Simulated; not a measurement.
# Magnons of GdZn

GdZn, cubic, space group Pm3̄m (No. 221), with a = 3.618 Å. Magnons computed with PBEsol with a Hubbard term (U − J = 6.0 eV on Gd, a chosen value on which the result depends), from exchange couplings between the atomic moments.

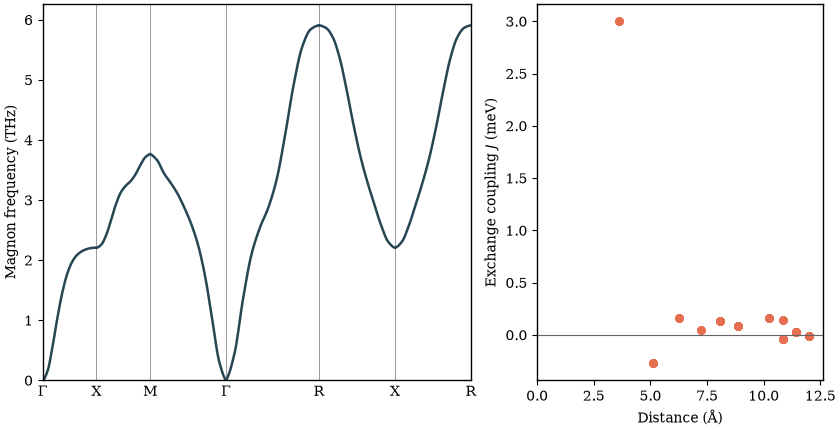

The order computed is ferromagnetic, with moments of 7.29 μB on Gd. Of the magnetic orders that were compared for this material it has the lowest energy; the real crystal may still order differently. The one branch reaches up to 5.90 THz, at R. The right-hand panel shows the strongest couplings. The largest, 3.0 meV between Gd atoms 3.62 Å apart, favours parallel moments. Energies are minus the sum of J e·e′ over all pairs, each counted twice, with unit vectors e. Spin–orbit coupling, which would open a small gap at Γ, and the damping by electron–hole excitations are left out. In a metal that damping can wash out the upper part of the spectrum.

The run (SCF, exchange couplings and bands, from a saved state, PBEsol+U, spin-polarised, GdZn, 2 atoms, k-mesh 10×10×10, cutoff 420 eV) took 4.1 min on 4 threads of Arm Neoverse V2, shared host. The earlier runs whose files it reads are not counted.
